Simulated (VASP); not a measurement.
# Neighbours in NiSi₂, shell by shell

NiSi₂, trigonal, space group R3̄m (No. 166); a = 3.734 Å and c = 9.117 Å. Cell and atoms were relaxed with LDA+U in VASP.

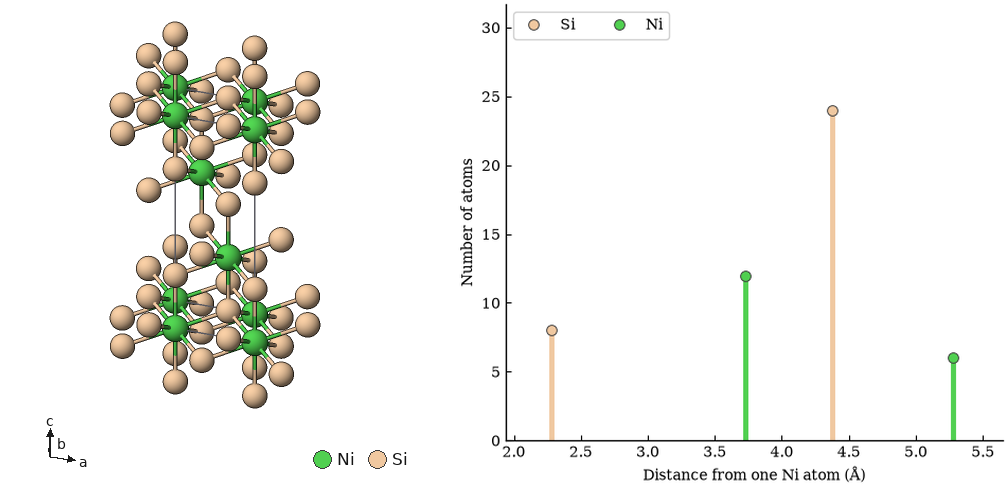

Counting outward from one Ni, the atoms come in shells: 8 Si at 2.28 Å, 12 Ni at 3.73 Å, 24 Si at 4.37 Å and 6 Ni at 5.27 Å. A pair distribution function has its peaks at these distances, each broadened by the atoms' motion. The nearest other Ni atoms lie 3.73 Å away, 1.63 times as far as the first shell.

| distance (Å) | element | atoms |
| --- | --- | --- |
| 2.284 | Si | 8 |
| 3.730 | Ni | 12 |
| 4.374 | Si | 24 |
| 5.275 | Ni | 6 |

Measured cost: 95 s on 8 MPI ranks of AMD EPYC 9R45 (Zen 5), shared host (VASP, cell relaxation, LDA+U, spin-polarised, Si2Ni, 6 atoms, k-mesh 10×10×10, cutoff 450 eV).
